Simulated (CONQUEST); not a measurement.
# Cs: band-structure run

- system: Cs (I4₁/amd, 4 atoms in the cell)
- method: Kohn-Sham DFT of a periodic cell, PBE, PseudoDojo NC PBEsol, no spin polarisation (CONQUEST 1.3)

The structure derives from a Materials Project entry.

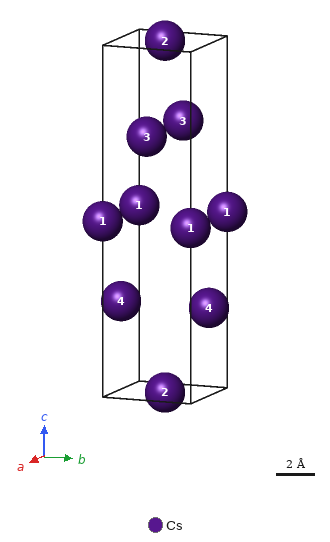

Figure 1. The input geometry (spheres-only view of the cell of the calculation, seen slightly off an axis; atoms are numbered from 1 in the order of the input).

**Input**
```
IO.Title Cs
IO.Coordinates coords.dat
IO.FractionalAtomicCoords F
IO.Iprint 2
IO.Iprint_init 1
General.NumberOfSpecies 1
General.PseudopotentialType hamann
General.DistanceUnits A
General.FunctionalType 101
General.DifferentFunctional T
AtomMove.TypeOfRun static
AtomMove.FullStress T
Grid.GridCutoff 120
DM.SolutionMethod diagon
Diag.MPMesh F
Diag.kT 0.00367493
minE.SCTolerance 1e-6
SC.MaxIters 100
SC.KerkerPreCondition T
SC.KerkerFactor 0.3
SC.LinearMixingFactor 0.3
minE.SelfConsistent F
General.LoadRho T
Diag.KspaceLines T
Diag.NumKptLines 9
Diag.NumKpts 10
IO.writeDOS T
%block ChemicalSpeciesLabel
1 132.910 Cs
%endblock
%block Diag.KpointLines
0.000000 0.000000 0.000000
0.000000 0.500000 0.000000
0.000000 0.500000 0.000000
0.500000 0.500000 0.000000
0.500000 0.500000 0.000000
0.000000 0.000000 0.000000
0.000000 0.000000 0.000000
0.000000 0.000000 0.500000
0.000000 0.000000 0.500000
0.000000 0.500000 0.500000
0.000000 0.500000 0.500000
0.500000 0.500000 0.500000
0.500000 0.500000 0.500000
0.000000 0.000000 0.500000
0.000000 0.500000 0.000000
0.000000 0.500000 0.500000
0.500000 0.500000 0.000000
0.500000 0.500000 0.500000
%endblock
```

Hardware: 1 thread of Intel Xeon @ 2.50GHz (Skylake/Cascade Lake), 16 GiB of memory available, shared host.

Launch command:
```bash
Conquest (self-consistent run, then this one in the same folder)
```

**Log**
```
Simulation cell dimensions:     5.1077 A  x     5.1077 A  x    19.1921 A

      Atomic coordinates (A )
         Atom         X         Y         Z  Species
            1    0.0000    0.0000   18.1339        1
            2    4.8261    4.8261    0.0000        1
            3    0.0000    4.8261   27.2009        1
            4    4.8261    0.0000    9.0670        1
    Using
        This calculation includes non-local pseudopotentials,
         with a maximum core radius of     12.36898661

    Job title: Cs
    Job to be run: static calculation

    Ground state search:
      Support functions represented with PAO basis
      1:1 PAO to SF mapping
      Non-spin-polarised electrons
      Solving for the K matrix using diagonalisation
      Using Fermi-Dirac smearing

    Integration grid size:     48 x   48 x  180

    Integration grid spacing:  0.106 A  x 0.106 A  x 0.107 A

    Number of species:  1
    --------------------------------------------------------
    |   #  mass (au)  Charge (e)  SF Rad (A )  NSF  Label  |
    --------------------------------------------------------
    |   1    132.910       9.000        6.717   13  Cs     |
    --------------------------------------------------------

    The functional used will be GGA PBE96

           radial cut-off to be used is taken to be max PAO cut-off radius for this species:   12.368987

           greatest ang. mom. for making density from PAOs:  2
    Minimum blocs/proc is     6480. Maximum blocs/proc is     6480
    set_atom_dens: In set_atomic_density, electrons :      36.000000000000
 matrix_size & matrix_size_padH =           52          52

    Screened ion int: energy:     -64.778960510510 Ha

          Harris-Foulkes Energy            :       -93.729110424898806 Ha
          GroundState Energy (E-(1/2)TS)   :       -93.731721277355916 Ha
          Free Energy (E-TS)               :       -93.734332129813026 Ha
          DFT Total Energy                 :       -93.722625323536064 Ha
          Total number of electrons        :        36.000465599453676
      | Number of electrons      =        36.000466
      |* band energy as 2Tr[K.H] =       -20.525133652661168 Ha
      |  screened ion-ion energy =       -64.778960510510458 Ha
      |  Ha correction           =         0.665999259928489 Ha
      |  XC correction           =        -9.091015521655663 Ha
      | GS Energy as E-(1/2)TS   =       -93.731721277355916 Ha
      | Free Energy as E-TS      =       -93.734332129813026 Ha
      |* Harris-Foulkes energy   =       -93.729110424898806 Ha
      |* DFT total energy        =       -93.722625323536064 Ha
      |  estimated accuracy      =        -0.006485101362742 Ha
    get_E_and_F: Change in energy during last step of electronic optimisation:  0.00000E+00

    BIBLIOGRAPHY: Please consider citing the following references in the conquest.bib file

    CONQUEST:         Bowler2002pt, Miyazaki2004, Nakata2020
    Basis:            Bowler2019
    DM:               Bowler:2006xr
    Pseudopotentials: Hamann2013, Bowler2019
    XC functional:    Perdew1996

    Warnings written to file Conquest_warnings; please check
```

**File coords.dat**
```
    5.1076926050     0.0000000000     0.0000000000
    0.0000000000     5.1076926050     0.0000000000
    0.0000000000     0.0000000000    19.1921335700
4
  0.0000000000   0.0000000000   9.5960667850 1 T T T
  2.5538463025   2.5538463025   0.0000000000 1 T T T
  0.0000000000   2.5538463025  14.3941001775 1 T T T
  2.5538463025   0.0000000000   4.7980333925 1 T T T
```

**Key numbers**

| quantity | value |
| --- | --- |
| outcome | converged |
| space group (tolerance 0.01 Å) | I4₁/amd (141) |
| electrons treated | 36 |
| Fermi energy of the self-consistent step | −2.653 eV |
| gap on the band path | 0.00 eV |
| wall time | 15 s |
| peak memory | 1.1 GiB |

**Remarks**

Further notes kept with the run: read_and_write: Functional in input file differs to pseudopotential but proceeding: 101 -116133. Points of doubt noted for this run: output prints bohr positions as angstrom; potential of other functional; small atomic basis.
